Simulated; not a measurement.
**Ga_Al in Al2O3 (R-3c): charge-transition levels and formation energies**

Charge states of Ga_Al in Al2O3 (R-3c), set against the band edges. Model: a cell of 80 host atoms with 1 Al taken out and 1 Ga put in.

Main program and level: unnamed code; place-levels on PBEsol runs: charge-transition levels and formation energies with image-charge correction and potential alignment at the atomic sites; PAW set soft_1.

The experiments to compare with:

For Al2O3, alpha (corundum) (high-purity reference sample), “Multi-petahertz electron interference in Cr:Al2O3 solid-state material” (2018, pmc:5906618) quotes earlier work: band gap (optical band gap of host from absorption) 8.7 eV [literature value quoted for a high-purity sample; optical absorption edge, temperature …].

Report form: the programs' logs are mostly left out.

## Step 1: Set-up

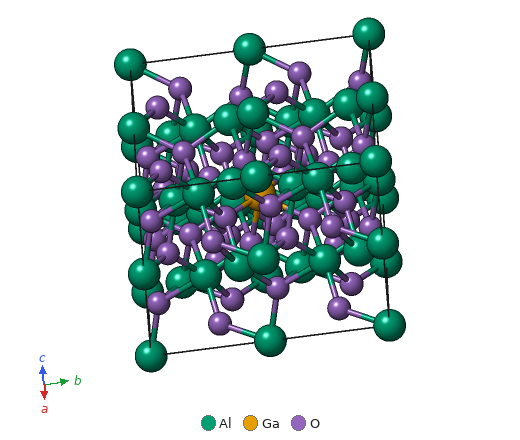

The cell as given, slightly off an axis (aluminium teal, gallium orange, oxygen purple). Bonds to atoms that aren't drawn are left out. Some periodic images of atoms are drawn too.

The cell holds 80 atoms: 31 Al, 1 Ga and 48 O. Cell: a = 10.278 Å, b = 10.278 Å, c = 10.278 Å, α = 55.3°, β = 55.3°, γ = 55.3°. It derives from Al2O3 (space group R-3c). Nearest the centre at fractional (0.426, 0.426, 0.426): Ga2 at 0.00 Å, O49 at 1.86 Å, O20 at 1.86 Å, O26 at 1.86 Å, O47 at 1.97 Å, O25 at 1.97 Å, O18 at 1.97 Å, Al1 at 2.66 Å.

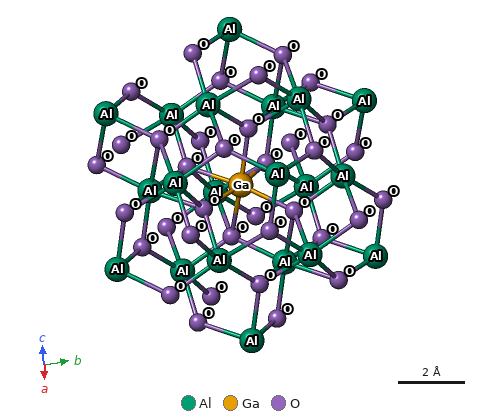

The atoms within 5 Å of the centre.

Screening for the image-charge correction: ε∞ = (3.29, 3.29, 3.26), ε0 = (9.66, 9.66, 11.75), from a response run on this crystal (DFPT, PBEsol) at that run's own cell.

The cell's shortest repeat is 9.5 Å.

## Step 2: What was run first

Levels follow from differences of total energies between charge states, each relaxed by itself.

Random displacements of about 0.05 Å break the site symmetry at the start, so that the relaxation can reach a distorted minimum if there is one. Forces are taken at one point at (¼, ¼, ¼). The cell holds 1 electron more than the neutral one, with a uniform background that keeps it neutral on the whole. The electron count is odd, so at least one spin is unpaired; this run locks the moment at 1 μB.

The sampling was tested on the host first: at the k-points planned (1x1x1 shifted 0.25 0.25 0.25) its energy lies 0.004 eV an atom from the dense-mesh value, under the bound of 0.02 eV set for this test; that bounds the host's error, not the defect's.

One of the inputs; charge, spin and start change from state to state.

File qm1_M1.relax/input.yaml:

```yaml
crystal:
  lattice:
    - [4.77330533, 2.75586912, 8.67524507]
    - [-4.77330533, 2.75586912, 8.67524507]
    - [0.0, -5.51173823, 8.67524507]
  atoms:
    - { symbol: Al, position: [0.3239766, 0.3239766, 0.3239766] }
    - { symbol: Ga, position: [0.4260234, 0.4260234, 0.4260234] }
[... 8 atom lines left out ...]
    - { symbol: Al, position: [0.3239766, 0.3239766, 0.8239766] }
[... 4 atom lines left out ...]
    - { symbol: O, position: [0.47208415, 0.125, 0.77791585] }
[... 1 atom line left out ...]
    - { symbol: O, position: [0.375, 0.22208415, 0.52791585] }
[... 1 atom line left out ...]
    - { symbol: O, position: [0.27791585, 0.47208415, 0.625] }
    - { symbol: Al, position: [0.3239766, 0.8239766, 0.3239766] }
[... 3 atom lines left out ...]
    - { symbol: O, position: [0.22208415, 0.52791585, 0.375] }
    - { symbol: O, position: [0.47208415, 0.625, 0.27791585] }
[... 2 atom lines left out ...]
    - { symbol: O, position: [0.125, 0.77791585, 0.47208415] }
[... 3 atom lines left out ...]
    - { symbol: Al, position: [0.0739766, 0.5739766, 0.5739766] }
[... 4 atom lines left out ...]
    - { symbol: O, position: [0.375, 0.72208415, 0.52791585] }
[... 2 atom lines left out ...]
    - { symbol: Al, position: [0.8239766, 0.3239766, 0.3239766] }
[... 5 atom lines left out ...]
    - { symbol: O, position: [0.52791585, 0.375, 0.22208415] }
[... 1 atom line left out ...]
    - { symbol: O, position: [0.625, 0.27791585, 0.47208415] }
    - { symbol: O, position: [0.77791585, 0.47208415, 0.125] }
[... 2 atom lines left out ...]
    - { symbol: Al, position: [0.5739766, 0.0739766, 0.5739766] }
[... 3 atom lines left out ...]
    - { symbol: O, position: [0.52791585, 0.375, 0.72208415] }
[... 5 atom lines left out ...]
    - { symbol: Al, position: [0.5739766, 0.5739766, 0.0739766] }
[... 1 atom line left out ...]
    - { symbol: O, position: [0.72208415, 0.52791585, 0.375] }
[... 14 atom lines left out ...]
    - { symbol: O, position: [0.77791585, 0.97208415, 0.625] }
  host:
    repeats: [2, 2, 2]
    atoms:
      - { symbol: Al, position: [0.6479532, 0.6479532, 0.6479532] }
      - { symbol: Al, position: [0.8520468, 0.8520468, 0.8520468] }
      # ... 8 more atoms of the perfect host
total_charge: -1
basis:
  ecutwfc: 420
  xc_grid: 2
hamiltonian:
  xc: pbesol
  pseudopotentials: { kind: paw, paw: { folder: soft_1 }, xc_functional: pbe }
kpoints:
  mp_grid: { grid: [1, 1, 1], shift: [0.25, 0.25, 0.25] }
magnetization:
  spin_polarized: true
  initial_magnetization: 1
  spin_locking: { lock_magnetization: hard }
scf:
  occupations: { method: fixed }
  max_iter: 60
output:
  forces: true
  charged_corrections:
    epsilon: [3.29, 3.29, 3.26]
    static_epsilon: [9.66, 9.66, 11.75]
    defect_position: [0.426023, 0.426023, 0.426023]
relax:
  f_tol: 0.02
  max_steps: 80
  random_displacement: { amplitude: 0.05, seed: 9921 }
checkpoint:
  write: "../qm1_M1.relax.run"
  compress: false
  write_wavefunctions: true
  write_every: 100000
```

Command:

```
$ dft run input.yaml --threads 4 --pin off --max-ram 7536MiB --backend cpu --events-out ev --progress --plain --runs-dir out
```

The relaxed structure is kept and the sampling changed to a 2×2×2 shifted mesh.

The run of this state that the levels use, under PBEsol:

File qm1_M1.point/input.yaml:

```yaml
crystal:
  checkpoint: "../qm1_M1.relax.run"
  host: checkpoint
total_charge: -1
basis:
  ecutwfc: 420
  xc_grid: 2
hamiltonian:
  xc: pbesol
  pseudopotentials: { kind: paw, paw: { folder: soft_1 }, xc_functional: pbe }
kpoints:
  mp_grid: { grid: [2, 2, 2], shift: [0.5, 0.5, 0.5] }
magnetization:
  spin_polarized: true
  initial_magnetization: 1
  spin_locking: { lock_magnetization: hard }
scf:
  occupations: { method: fermi_dirac, width: 0.01 }
  max_iter: 60
output:
  forces: true
  eigenvalues: true
  charged_corrections:
    epsilon: [3.29, 3.29, 3.26]
    static_epsilon: [9.66, 9.66, 11.75]
    defect_position: [0.426023, 0.426023, 0.426023]
  eigenstates: { localisation: true }
  populations: true
  efg: {}
  band_densities: [{ bands: [v1, v1] }, { bands: [c1, c1] }]
  write_density: true
  write_potential: true
  volumetric_format: npy
checkpoint:
  read: "../qm1_M1.relax.run"
  write: "../qm1_M1.point.run"
  compress: false
  write_wavefunctions: false
  write_every: 100000
```

Relaxations under PBEsol at one point at (¼, ¼, ¼); times on 4 threads of Intel Xeon Platinum 8175M at 2.50GHz (Skylake/Cascade Lake), shared host:

```csv
charge,moment (μB),occupations,outcome,steps,largest displacement against the far atoms (Å),time
−1,1,fixed,converged,8,0.21,1.8 min
0,0,fixed,converged,4,0.06,31 s
+1,1,fixed,converged,8,0.07,2.2 min
```

Single points under PBEsol at a 2×2×2 shifted mesh; times on 4 threads of Intel Xeon Platinum 8175M at 2.50GHz (Skylake/Cascade Lake), shared host:

| charge | moment (μB) | occupations | outcome | time |
| --- | --- | --- | --- | --- |
| −1 | 1 | fermi-dirac | converged | 2.1 min |
| 0 | 0 | fermi-dirac | converged | 62 s |
| +1 | 1 | fermi-dirac | converged | 2.3 min |

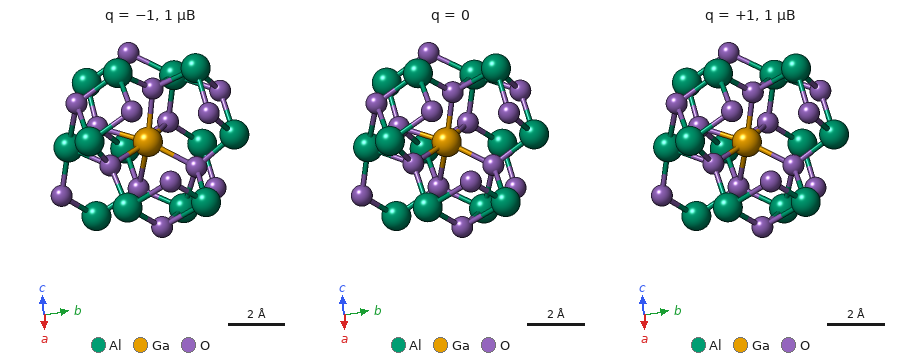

The structures near the centre after relaxation with PBEsol, by charge.

Distances (Å) from Ga2 to the nearest atoms after relaxation with PBEsol:

| charge | moment (μB) | 1. | 2. | 3. | 4. | 5. | 6. |
| --- | --- | --- | --- | --- | --- | --- | --- |
| −1 | 1 | O 1.97 | O 1.97 | O 1.97 | O 2.23 | O 2.23 | O 2.23 |
| 0 | 0 | O 1.90 | O 1.90 | O 1.90 | O 2.06 | O 2.06 | O 2.06 |
| +1 | 1 | O 1.89 | O 1.90 | O 1.90 | O 2.06 | O 2.06 | O 2.06 |

## Step 3: Placing the levels, PBEsol

A charged cell interacts with its images and the background, and its potential has another zero than the host's. place-levels removes the first by a point-charge model, screened by the static dielectric constant since the ions have relaxed around the charge, and the second by comparing potentials at atoms far from the defect.

The host is a run of the defect-free crystal in the same cutoffs, grids and k-points, so that basis and sampling errors cancel in part in the differences. The host is run in a cell of 10 atoms on a matching mesh. Its band edges are searched through the zone by a band path, so the gap is smaller than, or equal to, that on the mesh. Chemical potentials are energies per atom of Al (fcc) and Ga (alpha-Ga (Cmce)), run with the same functional and cutoff.

File levels.point.yaml:

```yaml
host:
  run: host.point.run
states: [qm1_M1.point.run, q0.point.run, qp1_M1.point.run]
geometry_from:
  qm1_M1.point.run: qm1_M1.relax.run
  q0.point.run: q0.relax.run
  qp1_M1.point.run: qp1_M1.relax.run
  host.point.run: host.relax.run
chemical_potentials:
  Al:
    energy: -524.554572
    dataset: <sha256 of the dataset>
  Ga:
    energy: -3743.205341
    dataset: <sha256 of the dataset>
epsilon: [3.29, 3.29, 3.26]
static_epsilon: [9.66, 9.66, 11.75]
vertical:
  - { from: qm1_M1.point.run, to: qm1_M1.point_neutral.run }
  - { from: qp1_M1.point.run, to: qp1_M1.point_neutral.run }
```

Command:

```
$ dft place-levels levels.point.yaml -- --threads 4 --pin off --max-ram 7536MiB
```

The job ended after 0.51 s (4 threads of Intel Xeon Platinum 8175M at 2.50GHz (Skylake/Cascade Lake), shared host).

Levels between the charges placed, in eV above the valence top:

|  | gap (eV) | (+1/0) | (0/−1) |
| --- | --- | --- | --- |
| PBEsol | 6.04 | 0.00 | 6.38 |

Corrections by state:

```
charge  moment (μB)  image terms and alignment (eV)  band filling (eV)                                ε used  over the lowest of its charge, as the program ranks them, band filling apart (eV)
    +1          1.0                           0.253             -0.212  principal values (9.66, 9.66, 11.75)                                                                              0.000
     0          0.0                           0.000                  -                                     -                                                                              0.000
    −1          1.0                           0.139                  -  principal values (9.66, 9.66, 11.75)                                                                              0.000
```

The charged structures listed were also run neutral, and place-levels reads from each pair, by the potential or the spins, how wide the charge is by which they differ; that can be the carrier of either run.

| charge | rms radius (Å) | spread where it is widest against the cell (Å) | wide from (Å) | reading |
| --- | --- | --- | --- | --- |
| +1 | 5.5 | 3.27 | 1.36 | wide |
| −1 | 2.0 | 1.15 | 1.36 | narrow |

The neutral runs of these pairs need not share the spin of the lowest neutral state, and very wide values only mean spread over the cell.

From the program's caveats on the states, each cut to its opening words:

- charge +1 (1 μB): it parts from the run at its places by a charge that spreads by about 3.3 Å along one vector (1.4 Å or more is wide), by its potential at epsilon [3.29, 3.29, [...]
- charge +1 (1 μB): a band-filling correction moves a carrier to the host's band edge, which changes its energy by -0.212 eV
- charge +1 (1 μB): its moments are held at its close (magnetization.spin_locking), by a field of 0.001 eV a Bohr magneton, and its energy and levels are of the state that this [...]

The host's formation energy from the elements is -3.093 eV per atom; it sets how far the chemical potentials can move.

Formation energies (eV), Al-rich (Δμ(Al) = 0.00 eV, Δμ(O) = -5.15 eV, Δμ(Ga) = 0.00 eV):

```
charge  Fermi level at the valence top  at the conduction bottom
    +1                            3.05                      9.09
     0                            3.05                      3.05
    −1                            9.43                      3.40
```

Formation energies (eV), O-rich (Δμ(O) = 0.00 eV, Δμ(Al) = -7.73 eV, Δμ(Ga) = 0.00 eV):

| charge | Fermi level at the valence top | at the conduction bottom |
| --- | --- | --- |
| +1 | -4.68 | 1.36 |
| 0 | -4.68 | -4.68 |
| −1 | 1.70 | -4.34 |

Charge transition levels, in eV, zero at the valence-band top of the host:

```
       conduction bottom  valence top
Ga_Al               6.04         0.00
```

```csv
,level,energy (eV)
Ga_Al,(+1/0),0.00
Ga_Al,(0/−1),6.38
```

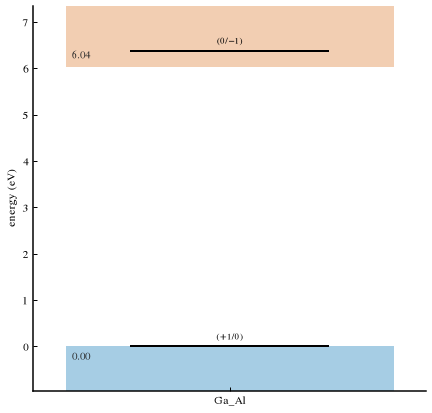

Charge transition levels. Shaded: valence and conduction bands.

## Step 4: Effect of the sampling

The relaxations' own energies give the levels at their sampling, for comparison.

File levels.relax_mesh.yaml:

```yaml
host:
  run: host.relax.run
states: [qm1_M1.relax.run, q0.relax.run, qp1_M1.relax.run]
chemical_potentials:
  Al:
    energy: -524.554572
    dataset: <sha256 of the dataset>
  Ga:
    energy: -3743.205341
    dataset: <sha256 of the dataset>
```

Command:

```
$ dft place-levels levels.relax_mesh.yaml -- --threads 4 --pin off --max-ram 7536MiB
```

Elapsed: 0.16 s, on 4 threads.

Levels between neighbouring charges, in eV above the valence top:

```
                        gap (eV)  (+1/0)  (0/−1)
one point at (¼, ¼, ¼)      6.04    0.00    6.19
  a 2×2×2 shifted mesh      6.04    0.00    6.38
```

Going from one point at (¼, ¼, ¼) to a 2×2×2 shifted mesh moves the levels that carry no band-filling term by up to 0.19 eV and formation energies against the elements by up to 0.18 eV; band-filling terms, which differ between samplings, are in these energies.

## Step 5: Summary of results

| Item | Value |
| --- | --- |
| gap of the host | 6.04 eV (PBEsol) |
| level (plus 1/0) | 0.00 eV above the valence top (-0.21 eV above the valence top without the band-filling term) |
| level (0/minus 1) | 6.38 eV above the valence top, past the conduction bottom |
| lowest of the charges placed, just above the valence top (0.02 eV) | 0 |
| lowest of the charges placed, just below the conduction bottom (0.02 eV) | 0 |
| lowest formation energy at mid-gap of the charges run, Al-rich | 3.05 eV |
| lowest formation energy at mid-gap of the charges run, O-rich | -4.68 eV |

What this shows: Of the charges placed (−1, 0 and +1), 0 is the lowest from 0.02 eV above the valence top to 0.02 eV below the conduction bottom, a gap of 6.04 eV. States placed: +1 at 1 μB; 0 at 0 μB; −1 at 1 μB. Other spin states or structures, where not listed, weren't placed. The program finds carriers beyond a band edge of the host and adds a band-filling term at charge +1 (-0.21 eV); steps to such a charge show no bound level, and a defect level inside a band would be read the same way. Ga is taken at its element; compounds, which aren't counted here, bound the chemical potentials and would shift these formation energies. The lowest formation energy (O-rich) is negative across the gap, so the defect would form by itself: these chemical potentials lie beyond what competing compounds allow, or the host is unstable against it. Going from one point at (¼, ¼, ¼) to a 2×2×2 shifted mesh moves the levels that carry no band-filling term by up to 0.19 eV and formation energies against the elements by up to 0.18 eV; band-filling terms, which differ between samplings, are in these energies. What this leaves open: PBEsol makes the gap too small and tends to spread out bound carriers; where a gas molecule sets a chemical potential or the host's formation energy, its binding is uncorrected; force components of up to 0.40 eV/Å remain in a run at the final settings.

Calculation against experiment:

| quantity | measured | PBEsol |
| --- | --- | --- |
| band gap (least gap of the host; the measured gap is an optical one, which needn't be the least gap) (eV) | 8.7 | 6.04 (-2.66 eV) |

Measured values from pmc:5906618 (2018).

**Verdict.** The band gap is off by -2.66 eV: a clear miss. Local and semilocal functionals usually give gaps below the measured ones. An optical gap can lie under the band gap by the exciton's binding. Zero-point and thermal motion shift the measured gap.

[Logs are printed without paths, hosts, clocks, repeated set-up lines and the standing remarks that a program may print on its own settings, such as how far it seeks lower states.]

[Hosts, paths, dates, database ids (printed as entryN), source tags and the programs' standing remarks are cut or masked in the printed files.]

[Where a table of states has a column of steps, it counts the stored structures, which are thinned; the runs took as many ionic steps or more.]

[A defect's name tells the site on which it was built; relaxed atoms can leave that site.]

[For some hosts the program warned that the k-mesh of the response run may be too coarse for force constants and the static dielectric constant; such warnings are not shown here.]
